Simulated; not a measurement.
**CeO2 (Fm-3m): V_Ce, q = 0**

One charge state (0) of a vacancy in CeO2 (Fm-3m), run in a cell of 81 host atoms with 1 Ce taken out.

Main program and level: unnamed code; plane-wave PAW DFT, PBEsol+U (5 eV); relaxation and single points of a defect supercell.

In doubt: warnings of the run leave room for a lower electronic state, so energies may not be the lowest and differences between runs may mislead; a part-filled 4f shell, where there is one, can sit in one of many states, so energies may not be the lowest and differences between runs may mislead; derivatives with an open 4f shell can jump between states, which bears on forces and vibrations.

## (1) Starting point

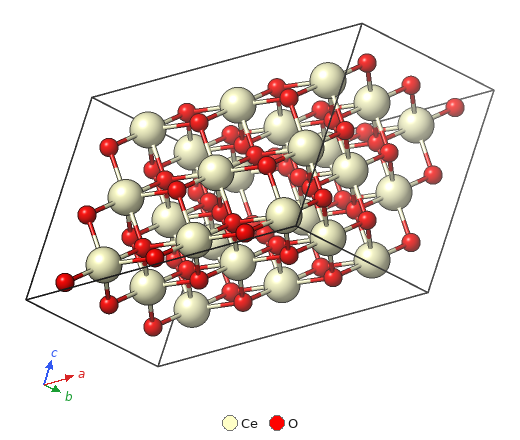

Start, viewed from a free direction; cerium light yellow, oxygen red.

The cell holds 80 atoms: 26 Ce and 54 O. Its edges and angles: a = 11.485 Å, b = 11.485 Å, c = 11.485 Å, α = 60.0°, β = 60.0°, γ = 60.0°. It derives from CeO2 (space group Fm-3m). Nearest the centre at fractional (0.667, 0.333, 0.667): O60 at 2.34 Å, O33 at 2.34 Å, O36 at 2.34 Å, O44 at 2.34 Å, O68 at 2.34 Å, O42 at 2.34 Å, O70 at 2.34 Å, O62 at 2.34 Å.

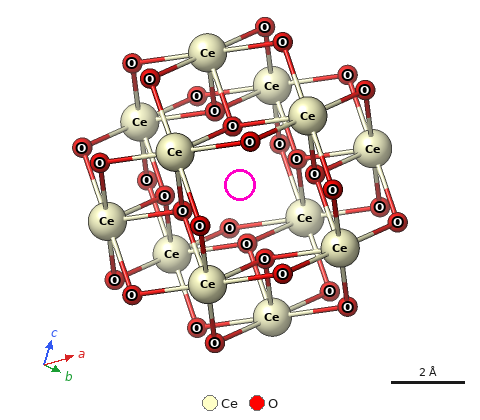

The atoms within 5 Å of the centre. A ring marks the centre wherever it is empty.

As a file:

```xyz
80
Lattice="0.0000 8.1214 8.1214 8.1214 0.0000 8.1214 8.1214 8.1214 0.0000" Properties=species:S:1:pos:R:3 pbc="T T T"
Ce    0.0000    0.0000    0.0000
O     1.3536    1.3536    1.3536
O     4.0607    4.0607    4.0607
Ce    2.7071    2.7071    0.0000
O     4.0607    4.0607    1.3536
O     6.7678    6.7678    4.0607
Ce    5.4143    5.4143    0.0000
O     6.7678    6.7678    1.3536
O     9.4750    9.4750    4.0607
Ce    2.7071    0.0000    2.7071
O     4.0607    1.3536    4.0607
O     6.7678    4.0607    6.7678
Ce    5.4143    2.7071    2.7071
O     6.7678    4.0607    4.0607
O     9.4750    6.7678    6.7678
Ce    8.1214    5.4143    2.7071
O     9.4750    6.7678    4.0607
O    12.1821    9.4750    6.7678
Ce    5.4143    0.0000    5.4143
O     6.7678    1.3536    6.7678
O     9.4750    4.0607    9.4750
Ce    8.1214    2.7071    5.4143
O     9.4750    4.0607    6.7678
O    12.1821    6.7678    9.4750
Ce   10.8286    5.4143    5.4143
O    12.1821    6.7678    6.7678
O    14.8893    9.4750    9.4750
Ce    0.0000    2.7071    2.7071
O     1.3536    4.0607    4.0607
O     4.0607    6.7678    6.7678
Ce    2.7071    5.4143    2.7071
O     4.0607    6.7678    4.0607
O     6.7678    9.4750    6.7678
Ce    5.4143    8.1214    2.7071
O     6.7678    9.4750    4.0607
O     9.4750   12.1821    6.7678
Ce    2.7071    2.7071    5.4143
O     4.0607    4.0607    6.7678
O     6.7678    6.7678    9.4750
Ce    5.4143    5.4143    5.4143
O     6.7678    6.7678    6.7678
O     9.4750    9.4750    9.4750
Ce    8.1214    8.1214    5.4143
O     9.4750    9.4750    6.7678
O    12.1821   12.1821    9.4750
Ce    5.4143    2.7071    8.1214
O     6.7678    4.0607    9.4750
O     9.4750    6.7678   12.1821
Ce    8.1214    5.4143    8.1214
O     9.4750    6.7678    9.4750
O    12.1821    9.4750   12.1821
Ce   10.8286    8.1214    8.1214
O    12.1821    9.4750    9.4750
O    14.8893   12.1821   12.1821
Ce    0.0000    5.4143    5.4143
O     1.3536    6.7678    6.7678
O     4.0607    9.4750    9.4750
Ce    2.7071    8.1214    5.4143
O     4.0607    9.4750    6.7678
O     6.7678   12.1821    9.4750
Ce    5.4143   10.8286    5.4143
O     6.7678   12.1821    6.7678
O     9.4750   14.8893    9.4750
Ce    2.7071    5.4143    8.1214
O     4.0607    6.7678    9.4750
O     6.7678    9.4750   12.1821
Ce    5.4143    8.1214    8.1214
O     6.7678    9.4750    9.4750
O     9.4750   12.1821   12.1821
O     9.4750   12.1821    9.4750
O    12.1821   14.8893   12.1821
Ce    5.4143    5.4143   10.8286
O     6.7678    6.7678   12.1821
O     9.4750    9.4750   14.8893
Ce    8.1214    8.1214   10.8286
O     9.4750    9.4750   12.1821
O    12.1821   12.1821   14.8893
Ce   10.8286   10.8286   10.8286
O    12.1821   12.1821   12.1821
O    14.8893   14.8893   14.8893
```

Known beforehand: the electronic dielectric constant, 6.59, and the static one, 24.95, computed on the host (DFPT, PBEsol+U).

The cell's shortest repeat is 11.5 Å.

The run is spin-polarised, with the moment locked to 2 μB.

## (2) Geometry, PBEsol+U (5 eV)

Random displacements of about 0.05 Å break the site symmetry at the start, so that the relaxation can reach a distorted minimum if there is one. Forces are taken at the zone centre alone. The moment is locked at 2 μB to get this spin state; other moments, where tried, are runs of their own.

q0_M2.relax/input.yaml

```yaml
crystal:
  lattice:
    - [0.0, 2.70713888, 2.70713888]
    - [2.70713888, 0.0, 2.70713888]
    - [2.70713888, 2.70713888, 0.0]
  atoms:
    - { symbol: Ce, position: [0.0, 0.0, 0.0] }
    - { symbol: O, position: [0.25, 0.25, 0.25] }
    - { symbol: O, position: [0.75, 0.75, 0.75] }
  supercell: [3, 3, 3]
  defects: [{ vacancy: 69 }]
basis:
  ecutwfc: 420
  xc_grid: 2
hamiltonian:
  xc: pbesol
  hubbard:
    sites: [{ species: Ce, l: f, u_eff: 5.0 }]
    projectors: ortho-atomic
  pseudopotentials: { kind: paw, paw: { folder: soft_1 }, xc_functional: pbe }
kpoints:
  mp_grid: { grid: [1, 1, 1] }
magnetization:
  spin_polarized: true
  initial_magnetization: 2
  spin_locking: { lock_magnetization: hard }
scf:
  occupations: { method: fixed }
  max_iter: 80
output:
  forces: true
  charged_corrections:
    epsilon: 6.59
    static_epsilon: 24.95
    defect_position: [0.666667, 0.333333, 0.666667]
relax:
  f_tol: 0.02
  max_steps: 60
  random_displacement: { amplitude: 0.05, seed: 283 }
checkpoint:
  write: "../q0_M2.relax.run"
  compress: false
  write_wavefunctions: true
  write_every: 100000
```

Run with:

```console
> dft run input.yaml --threads 4 --pin off --max-ram 17899MiB --backend cpu --events-out ev --progress --plain --runs-dir out
```

Numbers of over 12 decimals in the logs are rounded to 6 here.

Output:

```text
[... repeated set-up lines and file paths are left out, and long positions are rounded to six places ...]
Engine: dft, aarch64-unknown-linux-gnu
Pseudopotentials: kind: paw
Pseudopotential: Ce, paw, valence charge 12, recommended cutoff 420 eV (normal), soft_1/Ce.paw
Pseudopotential: O, paw, valence charge 6, recommended cutoff 420 eV (normal), soft_1/O.paw
Functional definition: PBEsol
  exchange = pbesol_x
  correlation = pbesol_c
Crystal: 80 atoms, lattice volume = 1071.335 Å³
Basis set: ecut = 420 eV, 20875 PW (Γ), exchange–correlation on 160×160×160 points (8 copies of the dense FFT grid, shifted against one another)
Bands: 399, of which v1, the nominal top of the filled ones, is band 318 counted from 1 (317 counted from 0)
Symmetry: 1 space group operations
k-points: 1
Non-local potential: Ce, projectors of the file, l = 0: 3, l = 1: 2, l = 2: 2, l = 3: 3
Non-local potential: O, projectors of the file, l = 0: 2, l = 1: 2, l = 2: 1
PAW form: soft (Blöchl's): semilocal exchange-correlation on the pseudo side does not see the compensation charge
PAW frozen core: Ce, regenerated for the run's functional, and the local potential with it (the file was generated under x = pbe(κ = 0.804, μ = 0.219515), c = pbe(β = 0.066725))
PAW frozen core: O, regenerated for the run's functional, and the local potential with it (the file was generated under x = pbe(κ = 0.804, μ = 0.219515), c = pbe(β = 0.066725))
PAW one-centre angular grid: Ce, 590 points (default); XC on 64 Gauss nodes
PAW one-centre angular grid: O, 110 points (default); XC on 64 Gauss nodes
Initial density: superposition of atomic densities (chi_scale 0.1, normalization cell, long waves kept (reshape's long-wave potential 0.38 eV rms))
Starting moments: Σ|m| = 2 μB on 80 of 80 sites
Initial wavefunctions: pseudopotential atomic-orbital guess
Functional: x = pbesol(κ = 0.804, μ = 0.123457), c = pbesol(β = 0.046)
SCF iter   1: F=—  HF=-198987.758597 eV  |F-HF|=—  |Δ(HF+E_count)|=         —  Δρ=4.64e-2 (↑4.05e-2 ↓4.64e-2)  dr2=8.63e1  dr2_m=3.50e-1  M=2.000 μB ∫|m|=2.098 μB  β_m=0.30  ethr=3.10e-3  ⟨swp⟩=4.0  Hψ=2778  notcnv=0  defer=142
preconditioner: auto → Resta (q_TF=auto, 2.501 Å⁻¹)  ε∞=6.5  [insulator: Δε(μ)=0.062 eV  Ē_g=11.687 eV  n_scr=282 (ndim 8)  ℏωp=27.4 eV  f_vac=0.002  ε∞_Penn≈6.5]
spin=Collinear: Resta preconditioning applied to the charge; magnetization (m = ρ↑ − ρ↓) channel mixes plain (no charge-response kernel on spin).
SCF iter   2: F=—  HF=-198974.604202 eV  |F-HF|=—  |Δ(HF+E_count)|=    1.32e1  Δρ=2.86e-2 (↑2.68e-2 ↓2.86e-2)  dr2=3.11e1  dr2_m=3.24e-1  M=2.000 μB ∫|m|=2.113 μB  β_m=0.41  ethr=3.10e-3  ⟨swp⟩=5.0  Hψ=1467  notcnv=0  defer=152
SCF iter   3: F=—  HF=-198974.589250 eV  |F-HF|=—  |Δ(HF+E_count)|=   1.50e-2  Δρ=3.16e-2 (↑2.45e-2 ↓3.16e-2)  dr2=4.59e1  dr2_m=3.51e-1  M=2.000 μB ∫|m|=2.263 μB  β_m=0.37  ethr=3.10e-3  ⟨swp⟩=4.0  Hψ=1505  notcnv=0  defer=157
SCF iter   4: F=—  HF=-198971.397234 eV  |F-HF|=—  |Δ(HF+E_count)|=    3.19e0  Δρ=1.85e-2 (↑1.71e-2 ↓1.85e-2)  dr2=1.94e1  dr2_m=1.89e-1  M=2.000 μB ∫|m|=2.279 μB  β_m=0.41  ethr=3.10e-3  ⟨swp⟩=3.5  Hψ=1078  notcnv=0  defer=157
SCF iter   5: F=—  HF=-198971.321353 eV  |F-HF|=—  |Δ(HF+E_count)|=   7.59e-2  Δρ=2.09e-2 (↑1.43e-2 ↓2.09e-2)  dr2=1.78e1  dr2_m=2.88e-1  M=2.000 μB ∫|m|=2.329 μB  β_m=0.35  ethr=3.05e-3  ⟨swp⟩=3.0  Hψ=1113  notcnv=0  defer=157
SCF iter   6: F=—  HF=-198970.526384 eV  |F-HF|=—  |Δ(HF+E_count)|=   7.95e-1  Δρ=1.34e-2 (↑1.12e-2 ↓1.34e-2)  dr2=8.52e0  dr2_m=1.21e-1  M=2.000 μB ∫|m|=2.412 μB  β_m=0.33  ethr=2.80e-3  ⟨swp⟩=3.5  Hψ=723  notcnv=0  defer=157
SCF iter   7: F=—  HF=-198970.154071 eV  |F-HF|=—  |Δ(HF+E_count)|=   3.72e-1  Δρ=1.04e-2 (↑9.59e-3 ↓1.04e-2)  dr2=5.85e0  dr2_m=1.07e-1  M=2.000 μB ∫|m|=2.463 μB  β_m=0.39  ethr=1.34e-3  ⟨swp⟩=3.5  Hψ=1056  notcnv=0  defer=158
SCF iter   8: F=—  HF=-198970.149050 eV  |F-HF|=—  |Δ(HF+E_count)|=   5.02e-3  Δρ=1.11e-2 (↑9.14e-3 ↓1.11e-2)  dr2=5.47e0  dr2_m=1.27e-1  M=2.000 μB ∫|m|=2.513 μB  β_m=0.29  ethr=9.20e-4  ⟨swp⟩=3.5  Hψ=895  notcnv=0  defer=158
SCF iter   9: F=—  HF=-198970.013112 eV  |F-HF|=—  |Δ(HF+E_count)|=   1.36e-1  Δρ=6.79e-3 (↑6.79e-3 ↓5.56e-3)  dr2=1.60e0  dr2_m=6.76e-2  M=2.000 μB ∫|m|=2.763 μB  β_m=0.34  ethr=8.60e-4  ⟨swp⟩=2.0  Hψ=760  notcnv=0  defer=157
SCF iter  10: F=—  HF=-198969.997747 eV  |F-HF|=—  |Δ(HF+E_count)|=   1.54e-2  Δρ=5.54e-3 (↑5.54e-3 ↓4.55e-3)  dr2=7.69e-1  dr2_m=1.14e-1  M=2.000 μB ∫|m|=3.052 μB  β_m=0.40  ethr=2.52e-4  ⟨swp⟩=5.0  Hψ=790  notcnv=0  defer=158
SCF iter  11: F=—  HF=-198970.078393 eV  |F-HF|=—  |Δ(HF+E_count)|=   8.06e-2  Δρ=3.47e-3 (↑3.32e-3 ↓3.47e-3)  dr2=1.97e-1  dr2_m=7.98e-2  M=2.000 μB ∫|m|=3.344 μB  β_m=0.41  ethr=1.21e-4  ⟨swp⟩=4.5  Hψ=1010  notcnv=0  defer=158
SCF iter  12: F=—  HF=-198970.120571 eV  |F-HF|=—  |Δ(HF+E_count)|=   4.22e-2  Δρ=2.33e-3 (↑1.01e-3 ↓2.33e-3)  dr2=6.45e-2  dr2_m=2.10e-2  M=2.000 μB ∫|m|=3.505 μB  β_m=0.50  ethr=3.09e-5  ⟨swp⟩=5.0  Hψ=1109  notcnv=0  defer=158
SCF iter  13: F=—  HF=-198970.146462 eV  |F-HF|=—  |Δ(HF+E_count)|=   2.59e-2  Δρ=2.56e-3 (↑2.56e-3 ↓2.12e-3)  dr2=1.68e-1  dr2_m=2.33e-2  M=2.000 μB ∫|m|=3.654 μB  β_m=0.41  ethr=1.01e-5  ⟨swp⟩=5.5  Hψ=1430  notcnv=0  defer=159
SCF iter  14: F=—  HF=-198970.137558 eV  |F-HF|=—  |Δ(HF+E_count)|=   8.90e-3  Δρ=1.27e-3 (↑1.27e-3 ↓1.08e-3)  dr2=2.11e-2  dr2_m=9.60e-3  M=2.000 μB ∫|m|=3.677 μB  β_m=0.66  ethr=1.01e-5  ⟨swp⟩=4.5  Hψ=952  notcnv=0  defer=158
SCF iter  15: F=—  HF=-198970.145241 eV  |F-HF|=—  |Δ(HF+E_count)|=   7.68e-3  Δρ=1.36e-3 (↑1.36e-3 ↓1.11e-3)  dr2=3.72e-2  dr2_m=8.00e-3  M=2.000 μB ∫|m|=3.704 μB  β_m=0.59  ethr=3.31e-6  ⟨swp⟩=6.0  Hψ=1182  notcnv=0  defer=158
SCF iter  16: F=—  HF=-198970.149059 eV  |F-HF|=—  |Δ(HF+E_count)|=   3.82e-3  Δρ=1.47e-3 (↑7.02e-4 ↓1.47e-3)  dr2=4.55e-2  dr2_m=6.06e-3  M=2.000 μB ∫|m|=3.725 μB  β_m=0.55  ethr=3.31e-6  ⟨swp⟩=4.5  Hψ=1386  notcnv=0  defer=158
SCF iter  17: F=—  HF=-198970.154345 eV  |F-HF|=—  |Δ(HF+E_count)|=   5.29e-3  Δρ=1.48e-3 (↑1.13e-3 ↓1.48e-3)  dr2=8.38e-2  dr2_m=4.21e-3  M=2.000 μB ∫|m|=3.806 μB  β_m=0.46  ethr=3.31e-6  ⟨swp⟩=4.0  Hψ=1277  notcnv=0  defer=158
SCF iter  18: F=—  HF=-198970.151016 eV  |F-HF|=—  |Δ(HF+E_count)|=   3.33e-3  Δρ=9.22e-4 (↑4.97e-4 ↓9.22e-4)  dr2=1.77e-2  dr2_m=2.48e-3  M=2.000 μB ∫|m|=3.796 μB  β_m=0.49  ethr=3.31e-6  ⟨swp⟩=4.0  Hψ=1167  notcnv=0  defer=158
SCF iter  19: F=—  HF=-198970.151475 eV  |F-HF|=—  |Δ(HF+E_count)|=   4.59e-4  Δρ=9.06e-4 (↑9.06e-4 ↓5.29e-4)  dr2=2.20e-2  dr2_m=1.68e-3  M=2.000 μB ∫|m|=3.793 μB  β_m=0.42  ethr=2.79e-6  ⟨swp⟩=2.5  Hψ=840  notcnv=0  defer=158
[...]
SCF iter   6: F=—  HF=-198971.609362 eV  |F-HF|=—  |Δ(HF+E_count)|=   2.07e-3  Δρ=1.92e-5 (↑1.92e-5 ↓1.58e-5)  dr2=9.16e-6  dr2_m=1.21e-6  M=2.000 μB ∫|m|=3.842 μB  β_m=0.38  ethr=3.96e-9  ⟨swp⟩=2.0  Hψ=1157  notcnv=0  defer=156
SCF iter   7: F=—  HF=-198971.609362 eV  |F-HF|=—  |Δ(HF+E_count)|=   2.54e-7  Δρ=2.21e-5 (↑1.11e-5 ↓2.21e-5)  dr2=9.05e-6  dr2_m=1.54e-6  M=2.000 μB ∫|m|=3.842 μB  β_m=0.41  ethr=1.44e-9  ⟨swp⟩=2.0  Hψ=954  notcnv=0  defer=156
SCF iter   8: F=—  HF=-198971.609362 eV  |F-HF|=—  |Δ(HF+E_count)|=   1.20e-7  Δρ=1.02e-5 (↑8.43e-6 ↓1.02e-5)  dr2=1.32e-6  dr2_m=5.70e-7  M=2.000 μB ∫|m|=3.842 μB  β_m=0.46  ethr=1.42e-9  ⟨swp⟩=2.0  Hψ=891  notcnv=0  defer=156
SCF iter   9: F=—  HF=-198971.609362 eV  |F-HF|=—  |Δ(HF+E_count)|=   4.88e-7  Δρ=7.05e-6 (↑5.45e-6 ↓7.05e-6)  dr2=4.16e-7  dr2_m=2.98e-7  M=2.000 μB ∫|m|=3.842 μB  β_m=0.61  ethr=2.07e-10  ⟨swp⟩=2.5  Hψ=1224  notcnv=0  defer=156
SCF iter  10: F=—  HF=-198971.609363 eV  |F-HF|=—  |Δ(HF+E_count)|=   2.64e-7  Δρ=6.71e-6 (↑4.90e-6 ↓6.71e-6)  dr2=8.12e-7  dr2_m=1.91e-7  M=2.000 μB ∫|m|=3.842 μB  β_m=0.63  ethr=6.54e-11  ⟨swp⟩=3.0  Hψ=1468  notcnv=0  defer=156
SCF iter  11: F=—  HF=-198971.609363 eV  |F-HF|=—  |Δ(HF+E_count)|=   1.61e-7  Δρ=7.94e-6 (↑3.00e-6 ↓7.94e-6)  dr2=1.21e-6  dr2_m=1.54e-7  M=2.000 μB ∫|m|=3.842 μB  β_m=0.53  ethr=6.54e-11  ⟨swp⟩=3.0  Hψ=1468  notcnv=0  defer=156
SCF iter  12: F=—  HF=-198971.609363 eV  |F-HF|=—  |Δ(HF+E_count)|=   5.51e-8  Δρ=5.52e-6 (↑4.22e-6 ↓5.52e-6)  dr2=1.21e-6  dr2_m=3.88e-8  M=2.000 μB ∫|m|=3.842 μB  β_m=0.41  ethr=6.54e-11  ⟨swp⟩=3.0  Hψ=1341  notcnv=0  defer=156
SCF iter  13: F=—  HF=-198971.609363 eV  |F-HF|=—  |Δ(HF+E_count)|=   6.00e-8  Δρ=3.60e-6 (↑1.32e-6 ↓3.60e-6)  dr2=1.99e-7  dr2_m=3.63e-8  M=2.000 μB ∫|m|=3.842 μB  β_m=0.40  ethr=6.54e-11  ⟨swp⟩=2.0  Hψ=1157  notcnv=0  defer=156
iter 14 did not close the SCF: its close was put off for a magnetic moment that had not settled (scf_convergence_deferred on its scf_iter line)
SCF iter  14: F=-198971.609363 eV  HF=-198971.609363 eV  |F-HF|=1.26e-8  |Δ(HF+E_count)|=   8.44e-9  Δρ=1.93e-6 (↑1.16e-6 ↓1.93e-6)  dr2=4.57e-8  dr2_m=1.46e-8  M=2.000 μB ∫|m|=3.842 μB  β_m=0.63  ethr=1.57e-11  ⟨swp⟩=4.0  Hψ=2143  notcnv=0
iter 15 did not close the SCF: its close was put off for a magnetic moment that had not settled (scf_convergence_deferred on its scf_iter line)
SCF iter  15: F=-198971.609363 eV  HF=-198971.609363 eV  |F-HF|=4.26e-8  |Δ(HF+E_count)|=   1.66e-8  Δρ=1.64e-6 (↑7.07e-7 ↓1.64e-6)  dr2=5.62e-8  dr2_m=6.20e-9  M=2.000 μB ∫|m|=3.842 μB  β_m=0.63  ethr=7.18e-12  ⟨swp⟩=2.0  Hψ=2216  notcnv=0
SCF iter  16: F=-198971.609363 eV  HF=-198971.609363 eV  |F-HF|=5.40e-8  |Δ(HF+E_count)|=   5.12e-9  Δρ=1.38e-6 (↑7.76e-7 ↓1.38e-6)  dr2=6.20e-8  dr2_m=2.25e-9  M=2.000 μB ∫|m|=3.842 μB  ethr=7.18e-12  ⟨swp⟩=1.5  Hψ=2167  notcnv=0
SCF 9 converged in 16 iterations: F = -198971.609363 eV  dr2 = 6.20e-8
relax step   9: F+E_penalty+E_count = -198971.60936290 eV  Δ(F+E_penalty+E_count) = -1.191e-3 eV  max|allowed force component| = 1.013e-2 eV/Å  Δτ_max = 0.0055 Å  (16 SCF iters, accepted)
NSCF: frozen V_eff on 1 k-points
the band table was solved once a step of the walk had ended and its energy, with any forces and stress, was formed, with the checks that follow a solve (3482 applications of the Hamiltonian). They found nothing against the state; [...]
SCF converged after 16 iterations
Stability checked in part: among states of this total moment the steps that led to this state did not find it unstable. No probe was made; neither looks for a lower state of another moment (fixed_total_moment; see scf.lower_state_search)
Magnetization: 2.0000 μB (319.0000 up, 317.0000 down)
Absolute magnetization: 3.8747 μB (∫|ρ↑−ρ↓|, with the PAW one-centre terms)
Spin contamination: 1.0007 ħ² per cell (⟨S²⟩ above its minimum at these occupations)
Per-site moments (μB) at R_I (Å): [(0.00204914, 0.959341), (0.0068178, 0.962362), (0.011026, 0.966177), [... 77 left out ...]
Free energy (F): -198971.609363 eV
Harris-Foulkes:  -198971.609363 eV  (|F-HF|=5.40e-8)
Internal energy: -198971.609363 eV  (E = F + TS)
E sigma→0 (E₀):  -198971.609363 eV
Fermi energy:    10.409874 (↑ 10.316338, ↓ 10.409874) eV
--- Per-component energies (eV) ---
  E_band       = 162.118244
  E_kinetic    = 15449.539606
  E_local      = -25894.271290  (includes V_loc(G=0)·N_el)
  E_nonlocal   = 5155.586636
  E_hartree    = 9632.918756
  E_xc         = -7745.172131
  E_vxc        = -9539.821920  (∫ρ·V_xc dr)
  E_hubbard    = 45.808213  (on-site DFT+U / exact-exchange correction)
  E_vhub       = 41.763490  (the Hubbard potential's part of the band-sum identity)
  E_paw        = -150887.029683  (= ΣΔE_a)
  E_vpaw       = -4316.556434  (= ΣTr[D̂ρ^β])
  E_aug_tail   = 0.041249  (compensation charges beyond the density's cutoff)
  E_ewald      = -44736.808355
  E_core_change = 7.777637  (= ΣΔE_core)
  E_smearing   = -0.000000  (= −TS)
  E_closure    = 0.000000  (closes the sum)
  Σ components = -198971.609363   (vs F -198971.609363, Δ=0.00e0)
--- Forces (eV/Å), atoms counted from 1 ---
  atom   1  Ce    -0.00106446     0.00438748     0.00176837
  atom   2  O     -0.00129872    -0.00294078     0.00219780
  [... 30 atoms left out ...]
  atom  33  O      0.00017053    -0.00305726    -0.00145337
  [... 2 atoms left out ...]
  atom  36  O      0.00276516    -0.00070314    -0.00144618
  [... 5 atoms left out ...]
  atom  42  O      0.00184336    -0.00351028     0.00140512
  [... 1 atom left out ...]
  atom  44  O     -0.00788085    -0.00280700     0.00032424
  [... 15 atoms left out ...]
  atom  60  O     -0.00791257     0.00324437     0.00275181
  [... 1 atom left out ...]
  atom  62  O     -0.00005008    -0.00426805     0.00097257
  [... 1 atom left out ...]
  atom  64  Ce    -0.00464038    -0.00858779     0.00204558
  [... 3 atoms left out ...]
  atom  68  O     -0.00052616     0.00503198    -0.00574587
  [... 1 atom left out ...]
  atom  70  O     -0.00331045    -0.00239523    -0.00355476
  [... 7 atoms left out ...]
  atom  78  Ce    -0.00483199     0.00609322     0.00009238
  [... 2 atoms left out ...]
  max |Σ_I F_I| component: 1.86e-4 eV/Å
--- Band table (eV) ---
  k-point 0 ↑: bands = ["-23.0967", "-22.9710", "-22.9699", "-22.9698", [... 391 left out ...] "13.0773", "13.0774", "13.0776", "13.0787"]
  k-point 0 ↓: bands = ["-23.0972", "-22.9718", "-22.9695", "-22.9693", [... 391 left out ...] "13.0667", "13.0736", "13.0737", "13.0763"]
Occupation matrices written to <dir>
--- The result so far, ahead of a search for a lower minimum behind the relaxation; the run's own can be another ---
--- Relaxed structure (9 steps of the walk, 7 accepted, 0 SCFs on fresh bases) ---
  F+E_penalty+E_count = -198971.60936290 eV   max|allowed force component| = 1.013e-2 eV/Å
  atoms:
    - { symbol: Ce, position: [0.000449, -0.000297, 0.000212] }
    - { symbol: O, position: [0.084470, 0.081662, 0.083746] }
    [... 30 atoms left out ...]
    - { symbol: O, position: [0.579064, 0.246796, 0.580295] }
    [... 2 atoms left out ...]
    - { symbol: O, position: [0.579143, 0.246779, 0.927346] }
    [... 5 atoms left out ...]
    - { symbol: O, position: [0.579074, 0.593755, 0.580400] }
    [... 1 atom left out ...]
    - { symbol: O, position: [0.408418, 0.419350, 0.753061] }
    [... 15 atoms left out ...]
    - { symbol: O, position: [0.926534, 0.246728, 0.580192] }
    [... 1 atom left out ...]
    - { symbol: O, position: [0.754924, 0.069257, 0.754730] }
    [... 1 atom left out ...]
    - { symbol: Ce, position: [0.667750, 0.334051, -0.001951] }
    [... 3 atoms left out ...]
    - { symbol: O, position: [0.754856, 0.421366, 0.402565] }
    [... 1 atom left out ...]
    - { symbol: O, position: [0.754899, 0.421218, 0.754777] }
    [... 7 atoms left out ...]
    - { symbol: Ce, position: [0.667712, 0.664533, 0.667554] }
    [... 82 atoms left out ...]
```

Wall time 11 min (4 threads of Arm Neoverse V2, shared host); peak memory 2.8 GiB.

(Part 1 of 2 ends here.)

[Logs are printed without paths, hosts, clocks, repeated set-up lines and the standing remarks that a program may print on its own settings, such as how far it seeks lower states.]

[Hosts, paths, dates, database ids (printed as entryN), source tags and the programs' standing remarks are cut or masked in the printed files.]

[A defect's name tells the site on which it was built; relaxed atoms can leave that site.]

[For some hosts the program warned that the k-mesh of the response run may be too coarse for force constants and the static dielectric constant; such warnings are not shown here.]
